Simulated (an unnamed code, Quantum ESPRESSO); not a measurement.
# Screening and band shifts of honeycomb PbTe, 1 layer, part 4 of 6

Aim: how honeycomb PbTe, 1 layer screens a field along its normal, and what the field does to its bands.

Quantum ESPRESSO 7.5; plane-wave DFT, vdW-DF-cx, GBRV ultrasoft pseudopotentials made under PBE; geometry and cross-check by the unnamed code with PAW datasets.

So far. Step 6 (SCF with pw.x: field 0.1 V/Å): The dipole goes from 0.1241 to 0.1645 e Å, 0.4047 e Å per V/Å. Step 7 (Potential by pp.x): The slope in the vacuum is 0.100 eV/Å for an applied 0.10 V/Å, as it should be.

## (8) Ground state: field 0.2 V/Å

f2.in

```
&control
  prefix = 'f2'
  outdir = './out'
  pseudo_dir = './pseudo'
  calculation = 'scf'
  tprnfor = .true.
  tefield = .true.
  dipfield = .true.
/
&system
  ibrav = 0
  nat = 2
  ntyp = 2
  ecutwfc = 40
  ecutrho = 200
  input_dft = 'vdw-df-cx'
  occupations = 'smearing'
  smearing = 'fd'
  degauss = 0.004
  edir = 3
  emaxpos = 0.97
  eopreg = 0.04
  eamp = 0.00388938
/
&electrons
  conv_thr = 1e-09
  mixing_beta = 0.4
  electron_maxstep = 120
  mixing_mode = 'plain'
  startingpot = 'file'
/
ATOMIC_SPECIES
  Te  127.6000  te_pbe_v1.uspp.F.UPF
  Pb  207.2000  pb_pbe_v1.uspp.F.UPF
CELL_PARAMETERS angstrom
  4.33985851211614 0.00000000000000 0.00000000000000
  -2.16992925605807 3.75842772032271 -0.00000000000000
  0.00000000000000 0.00000000000000 18.70000000000000
ATOMIC_POSITIONS crystal
  Te  0.666666666667 0.333333333333 0.455019670102
  Pb  0.333333333333 0.666666666667 0.544980329898
K_POINTS automatic
  6 6 1 0 0 0
```

The run is started by

```console
$ cp -r out/f0.save out/f2.save
$ OMP_NUM_THREADS=1 mpirun -n 4 pw.x -nk 2 -in f2.in > f2.out
```

Log:

```text
[banner, memory and clock lines left out]
Program PWSCF v.7.5 starts
[...]
number of electrons       =        20.00
     number of Kohn-Sham states=           14
     kinetic-energy cutoff     =      40.0000  Ry
     charge density cutoff     =     200.0000  Ry
[...]
number of k points=    20  Fermi-Dirac smearing, width (Ry)=  0.0040
[...]
Dense  grid:    98367 G-vectors     FFT dimensions: (  40,  40, 160)
[...]
The initial density is read from file :
[...]
negative rho (up, down):  1.900E-02 0.000E+00
[...]
Starting wfcs are   13 randomized atomic wfcs +    1 random wfcs
[...]
negative rho (up, down):  1.859E-02 0.000E+00
[...]
estimated scf accuracy    <       0.02769887 Ry
[...]
negative rho (up, down):  1.864E-02 0.000E+00
[...]
estimated scf accuracy    <       0.15329873 Ry
[...]
negative rho (up, down):  1.856E-02 0.000E+00
[...]
estimated scf accuracy    <       0.00008642 Ry
[...]
negative rho (up, down):  1.867E-02 0.000E+00
[...]
estimated scf accuracy    <       0.00004115 Ry
[...]
negative rho (up, down):  1.886E-02 0.000E+00
[...]
estimated scf accuracy    <       0.00001266 Ry
[...]
negative rho (up, down):  1.901E-02 0.000E+00
[...]
estimated scf accuracy    <       0.00000133 Ry
[...]
negative rho (up, down):  1.902E-02 0.000E+00
[...]
estimated scf accuracy    <       0.00000012 Ry
[...]
negative rho (up, down):  1.901E-02 0.000E+00
[...]
estimated scf accuracy    <       0.00000003 Ry
[...]
negative rho (up, down):  1.901E-02 0.000E+00
[...]
Computed dipole along edir(3) :
        Dipole                0.3872 Ry au,          0.9841 Debye
        Dipole field          0.0024 Ry au,
        E field amplitude [Ha a.u.]:  3.8894E-03
        Potential amp.        0.1035 Ry
        Total length         33.9244 bohr
[...]
the Fermi energy is    -1.5873 ev
!    total energy              =    -190.21557000 Ry
     estimated scf accuracy    <          3.9E-10 Ry
     smearing contrib. (-TS)   =      -0.00000000 Ry
     internal energy E=F+TS    =    -190.21557000 Ry
[...]
one-electron contribution =    -395.02803099 Ry
     hartree contribution      =     202.83168088 Ry
     xc contribution           =     -77.24700669 Ry
     ewald contribution        =      79.22988341 Ry
     electric field correction =      -0.00209660 Ry
     convergence has been achieved in   9 iterations
     negative rho (up, down):  1.901E-02 0.000E+00
[...]
Total force =     0.007053     Total SCF correction =     0.000013
[...]
```

Read from the output:

```
free energy                          : -2588.0147 eV
Fermi energy                         : -1.587 eV
dipole along the normal              : 0.2049 e·Å
valence top, on the run's zero       : -2.425 eV
conduction bottom, on the run's zero : -0.7947 eV
gap by band count                    : 1.631 eV
```

The dipole goes from 0.1241 to 0.2049 e Å, 0.4041 e Å per V/Å.

## (9) Potential by pp.x

f2.pot.in

```
&inputpp
  prefix = 'f2'
  outdir = './out'
  filplot = 'f2.pot.dat'
  plot_num = 11
/
```

The run is started by

```console
$ OMP_NUM_THREADS=1 mpirun -n 4 pp.x -in f2.pot.in > f2.pot.out
```

This step gave:

* slope of the potential above: 0.2002 eV/Å
* upper vacuum line continued to the top atoms, over the valence top: 4.129 eV
* slope of the potential below: 0.1999 eV/Å
* lower vacuum line continued to the bottom atoms, over the valence top: 6.066 eV

The slope in the vacuum is 0.200 eV/Å for an applied 0.20 V/Å, as it should be.

## (10) Bands along a path: field 0.2 V/Å

f2.bands.in

```
&control
  prefix = 'f2.bands'
  outdir = './out'
  pseudo_dir = './pseudo'
  calculation = 'bands'
  tefield = .true.
  dipfield = .true.
/
&system
  ibrav = 0
  nat = 2
  ntyp = 2
  ecutwfc = 40
  ecutrho = 200
  input_dft = 'vdw-df-cx'
  occupations = 'smearing'
  smearing = 'fd'
  degauss = 0.004
  edir = 3
  emaxpos = 0.97
  eopreg = 0.04
  eamp = 0.00388938
  nbnd = 16
/
&electrons
  conv_thr = 1e-07
  mixing_beta = 0.4
  electron_maxstep = 120
  mixing_mode = 'local-TF'
/
ATOMIC_SPECIES
  Te  127.6000  te_pbe_v1.uspp.F.UPF
  Pb  207.2000  pb_pbe_v1.uspp.F.UPF
CELL_PARAMETERS angstrom
  4.33985851211614 0.00000000000000 0.00000000000000
  -2.16992925605807 3.75842772032271 -0.00000000000000
  0.00000000000000 0.00000000000000 18.70000000000000
ATOMIC_POSITIONS crystal
  Te  0.666666666667 0.333333333333 0.455019670102
  Pb  0.333333333333 0.666666666667 0.544980329898
K_POINTS crystal_b
4
  0.0000000000 0.0000000000 0.0000000000 14
  0.5000000000 0.0000000000 0.0000000000 14
  0.3333333333 0.3333333333 0.0000000000 14
  0.0000000000 0.0000000000 0.0000000000 1
```

The run is started by

```console
$ cp -r out/f2.save out/f2.bands.save
$ cp out/f2.xml out/f2.bands.xml
$ OMP_NUM_THREADS=1 mpirun -n 4 pw.x -nk 4 -in f2.bands.in > f2.bands.out
```

Log:

```text
[banner, memory and clock lines left out]
Program PWSCF v.7.5 starts
[citation notice left out]

[...]
bravais-lattice index     =            0
     lattice parameter (alat)  =       8.2011  a.u.
     unit-cell volume          =    2058.3536 (a.u.)^3
     number of atoms/cell      =            2
     number of atomic types    =            2
     number of electrons       =        20.00
     number of Kohn-Sham states=           16
     kinetic-energy cutoff     =      40.0000  Ry
     charge density cutoff     =     200.0000  Ry
     Exchange-correlation= VDW-DF-CX
                           (   1   4  27   0   1   0   0)

[...]
PseudoPot. # 1 for Te read from file:
     ./pseudo/te_pbe_v1.uspp.F.UPF
     Pseudo is Ultrasoft + core correction, Zval =  6.0
     Generated by new atomic code, or converted to UPF format
     Using radial grid of  891 points,  5 beta functions with:
                l(1) =   0
                l(2) =   0
                l(3) =   1
                l(4) =   1
                l(5) =   2
     Q(r) pseudized with  6 coefficients,  rinner =    1.800   1.800   1.800
                                                       1.800   1.800

     PseudoPot. # 2 for Pb read from file:
     ./pseudo/pb_pbe_v1.uspp.F.UPF
     Pseudo is Ultrasoft + core correction, Zval = 14.0
     Generated by new atomic code, or converted to UPF format
     Using radial grid of  899 points,  6 beta functions with:
                l(1) =   0
                l(2) =   0
                l(3) =   1
                l(4) =   1
                l(5) =   2
                l(6) =   2
     Q(r) pseudized with  6 coefficients,  rinner =    1.000   1.000   1.000
                                                       1.000   1.000

     atomic species   valence    mass     pseudopotential
     Te                6.00   127.60000     Te( 1.00)
     Pb               14.00   207.20000     Pb( 1.00)

     No symmetry found

[...]
number of k points=    43  Fermi-Dirac smearing, width (Ry)=  0.0040
[...]
Dense  grid:    98367 G-vectors     FFT dimensions: (  40,  40, 160)

     Smooth grid:    70523 G-vectors     FFT dimensions: (  36,  36, 144)

     Check: negative core charge=   -0.000003

     The potential is recalculated from file :
     ./out/f2.bands.save/charge-density

     negative rho (up, down):  1.901E-02 0.000E+00

     %%%%%%%%%%%%%%%%%%%%%%%%%%%%%%%%%%%%%%%%%%%%%%%%%%%%%%%%%%%%%%%%%%%%%%%%
     %                                                                      %
     % You are using vdW-DF, which was implemented by the Thonhauser group. %
     % possible and the two reviews that describe the various versions:     %
     %                                                                      %
     %                                                                      %
     % If you are calculating stress with vdW-DF, please also cite:         %
     %                                                                      %
     %                                                                      %
     %%%%%%%%%%%%%%%%%%%%%%%%%%%%%%%%%%%%%%%%%%%%%%%%%%%%%%%%%%%%%%%%%%%%%%%%

     %%%%%%%%%%%%%%%%%%%%%%%%%%%%%%%%%%%%%%%%%%%%%%%%%%%%%%%%%%%%%%%%%%%%%%%%
     %                                                                      %
     %  vdW-DF NEWS:                                                        %
     %                                                                      %
     %  * vdW-DF3 is now available. DOI: 10.1021/acs.jctc.0c00471           %
     %    use with input_dft = 'vdW-DF3-opt1' or 'vdW-DF3-opt2'             %
     %                                                                      %
     %  * Unscreened and range-separated hybrid vdW-DF-cx functionals       %
     %    DOI: 10.1063/1.4986522 and 10.1088/1361-648X/ac2ad2               %
     %    use with input_dft = 'vdW-DF-cx0'    and 'vdW-DF-ahcx'            %
     %  * Unscreened and range-separated hybrid vdW-DF2-b86r functionals    %
     %    DOI: 10.1063/1.4986522 and DOI: 10.1103/PhysRevX.12.041003        %
     %    use with input_dft = 'vdW-DF2-br0' and 'vdW-DF2-ahbr'             %
     %                                                                      %
     %%%%%%%%%%%%%%%%%%%%%%%%%%%%%%%%%%%%%%%%%%%%%%%%%%%%%%%%%%%%%%%%%%%%%%%%

     Adding external electric field

     Computed dipole along edir(3) :
        Dipole                0.3872 Ry au,          0.9841 Debye
        Dipole field          0.0024 Ry au,

        E field amplitude [Ha a.u.]:  3.8894E-03
        Potential amp.        0.1035 Ry
        Total length         33.9244 bohr

     Starting wfcs are   13 randomized atomic wfcs +    3 random wfcs

     Band Structure Calculation
     Davidson diagonalization with overlap

     ethr =  5.00E-10,  avg # of iterations =103.7

     End of band structure calculation

          k = 0.0000 0.0000 0.0000 (  8849 PWs)   bands (ev):

   -18.6224 -18.6224 -18.5742 -18.5742 -18.5719 -13.4116  -8.9463  -2.6807
    -2.4254  -2.4254  -0.7947   1.2100   1.2100   1.5430   1.7467   2.5026

          k = 0.0357 0.0206 0.0000 (  8833 PWs)   bands (ev):

   -18.6228 -18.6220 -18.5746 -18.5742 -18.5716 -13.4011  -8.9491  -2.7177
    -2.4811  -2.4439  -0.7164   1.1569   1.2264   1.5631   1.7638   2.5248

[...]
```

Band numbers count within the set of bands kept for display. Electronic bands along the path, in eV, zero at the highest filled level of the SCF mesh; v1 is the highest filled band, c1 the lowest empty one:

```
point     v4     v3     v2     v1    c1    c2    c3    c4
    Γ  -6.52  -0.26   0.00   0.00  1.63  3.64  3.64  3.97
    M  -7.41  -2.28  -1.06  -0.98  2.15  3.12  4.03  5.60
    K  -7.55  -2.51  -1.48  -1.10  2.26  3.66  4.01  6.72
    Γ  -6.52  -0.26   0.00   0.00  1.63  3.64  3.64  3.97
```

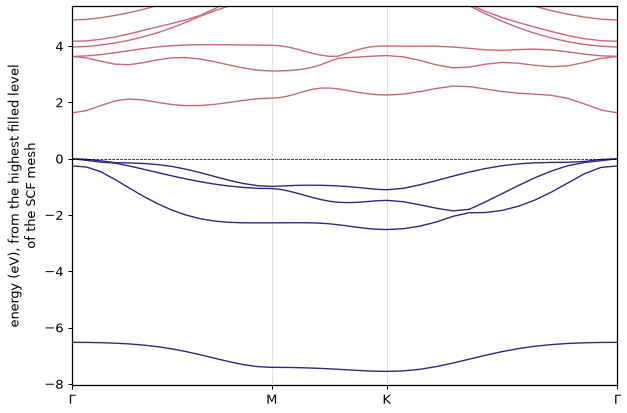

Electronic bands along the path; lines of filled and empty bands in two colours.

Upper empty bands that drop with the field can be states of the vacuum, held by the sawtooth; they depend on the cell's width.

Along this path the valence top lies at Γ and the conduction bottom at Γ.

## (11) Ground state: field -0.2 V/Å

f3.in is the input of step 8 with these lines changed:

```diff
@@ -1,3 +1,3 @@
 &control
-  prefix = 'f2'
+  prefix = 'f3'
   outdir = './out'
@@ -22,3 +22,3 @@
   eopreg = 0.04
-  eamp = 0.00388938
+  eamp = -0.00388938
 /
```

The run is started by

```console
$ cp -r out/f0.save out/f3.save
$ OMP_NUM_THREADS=1 mpirun -n 4 pw.x -nk 2 -in f3.in > f3.out
```

Log:

```text
[banner, memory and clock lines left out]
Program PWSCF v.7.5 starts
[...]
number of electrons       =        20.00
     number of Kohn-Sham states=           14
     kinetic-energy cutoff     =      40.0000  Ry
     charge density cutoff     =     200.0000  Ry
[...]
number of k points=    20  Fermi-Dirac smearing, width (Ry)=  0.0040
[...]
Dense  grid:    98367 G-vectors     FFT dimensions: (  40,  40, 160)
[...]
The initial density is read from file :
[...]
negative rho (up, down):  1.900E-02 0.000E+00
[...]
Starting wfcs are   13 randomized atomic wfcs +    1 random wfcs
[...]
negative rho (up, down):  1.884E-02 0.000E+00
[...]
estimated scf accuracy    <       0.03369041 Ry
[...]
negative rho (up, down):  1.870E-02 0.000E+00
[...]
estimated scf accuracy    <       0.16221277 Ry
[...]
negative rho (up, down):  1.863E-02 0.000E+00
[...]
estimated scf accuracy    <       0.00032103 Ry
[...]
negative rho (up, down):  1.870E-02 0.000E+00
[...]
estimated scf accuracy    <       0.00000666 Ry
[...]
negative rho (up, down):  1.873E-02 0.000E+00
[...]
estimated scf accuracy    <       0.00000863 Ry
[...]
negative rho (up, down):  1.898E-02 0.000E+00
[...]
estimated scf accuracy    <       0.00000651 Ry
[...]
negative rho (up, down):  1.893E-02 0.000E+00
[...]
estimated scf accuracy    <       0.00000162 Ry
[...]
negative rho (up, down):  1.895E-02 0.000E+00
[...]
estimated scf accuracy    <       0.00000009 Ry
[...]
negative rho (up, down):  1.896E-02 0.000E+00
[...]
estimated scf accuracy    <       0.00000003 Ry
[...]
negative rho (up, down):  1.895E-02 0.000E+00
[...]
estimated scf accuracy    <       0.00000002 Ry
[...]
negative rho (up, down):  1.895E-02 0.000E+00
[...]
estimated scf accuracy    <          4.9E-09 Ry
[...]
negative rho (up, down):  1.895E-02 0.000E+00
[...]
Computed dipole along edir(3) :
        Dipole                0.0800 Ry au,          0.2034 Debye
        Dipole field          0.0005 Ry au,
        E field amplitude [Ha a.u.]: -3.8894E-03
        Potential amp.       -0.2970 Ry
        Total length         33.9244 bohr
[...]
the Fermi energy is    -1.7363 ev
!    total energy              =    -190.21193101 Ry
     estimated scf accuracy    <          6.1E-10 Ry
     smearing contrib. (-TS)   =      -0.00000001 Ry
     internal energy E=F+TS    =    -190.21193100 Ry
[...]
one-electron contribution =    -395.12910589 Ry
     hartree contribution      =     202.92818958 Ry
     xc contribution           =     -77.24155953 Ry
     ewald contribution        =      79.22988341 Ry
     electric field correction =       0.00066142 Ry
     convergence has been achieved in  12 iterations
     negative rho (up, down):  1.895E-02 0.000E+00
[...]
Total force =     0.008765     Total SCF correction =     0.000185
[...]
```

Numbers from this step:

```
free energy                          : -2587.9652 eV
Fermi energy                         : -1.736 eV
dipole along the normal              : 0.04235 e·Å
valence top, on the run's zero       : -2.514 eV
conduction bottom, on the run's zero : -1.005 eV
gap by band count                    : 1.509 eV
```

The dipole goes from 0.1241 to 0.0423 e Å, 0.4086 e Å per V/Å.

## (12) Electrostatic potential

f3.pot.in

```
&inputpp
  prefix = 'f3'
  outdir = './out'
  filplot = 'f3.pot.dat'
  plot_num = 11
/
```

The run is started by

```console
$ OMP_NUM_THREADS=1 mpirun -n 4 pp.x -in f3.pot.in > f3.pot.out
```

Read from the output:

| Quantity | Value |
| --- | --- |
| slope of the potential above | -0.1993 eV/Å |
| upper vacuum line continued to the top atoms, over the valence top | 4.736 eV |
| slope of the potential below | -0.2001 eV/Å |
| lower vacuum line continued to the bottom atoms, over the valence top | 5.546 eV |

The slope in the vacuum is -0.199 eV/Å for an applied -0.20 V/Å, as it should be.

Each curve counts from the valence top of its own run.

The potential energy (potential at 0 V/Å) oscillates, so the rows of the table below give means over windows of 2.5 Å about each position, cut where the curve ends. Its maxima inside the range that stand out by 2 % of the span (Å: eV): 8.5: 16.5. Its minima: 7.6: 3.06, 10.2: -8.66.

The runs together. Table of potential energy by z; means over each step:

| z (Å) | potential at 0 V/Å (eV) | potential at 0.1 V/Å (eV) | potential at 0.2 V/Å (eV) | potential at -0.2 V/Å (eV) |
| --- | --- | --- | --- | --- |
| 0.0 | 5.77 | 5.15 | 4.52 | 7.04 |
| 2.5 | 5.80 | 5.33 | 4.86 | 6.75 |
| 5.0 | 5.79 | 5.57 | 5.35 | 6.24 |
| 7.5 | 7.81 | 7.79 | 7.76 | 7.87 |
| 10.0 | -2.18 | -2.18 | -2.18 | -2.18 |
| 12.5 | 4.02 | 4.12 | 4.22 | 3.84 |
| 15.0 | 4.43 | 4.76 | 5.09 | 3.78 |
| 17.5 | 4.51 | 5.00 | 5.49 | 3.54 |

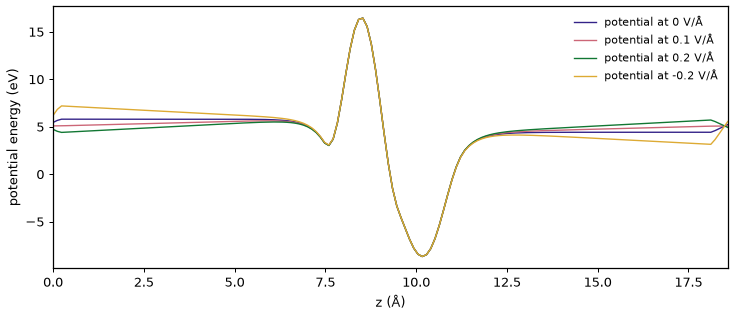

Potential energy against z.

(Part 4 of 6 ends here.)

[Logs are printed without paths, hosts, clocks, repeated set-up lines and the standing remarks that a program may print on its own settings, such as how far it seeks lower states.]

[Hosts, paths, dates, database ids (printed as entryN), source tags and the programs' standing remarks are cut or masked in the printed files.]

[Maps of the electrostatic potential energy from the unnamed code leave out the sawtooth potential of an applied field or a dipole correction, so their vacuum need not be flat; planar profiles and work functions include it.]
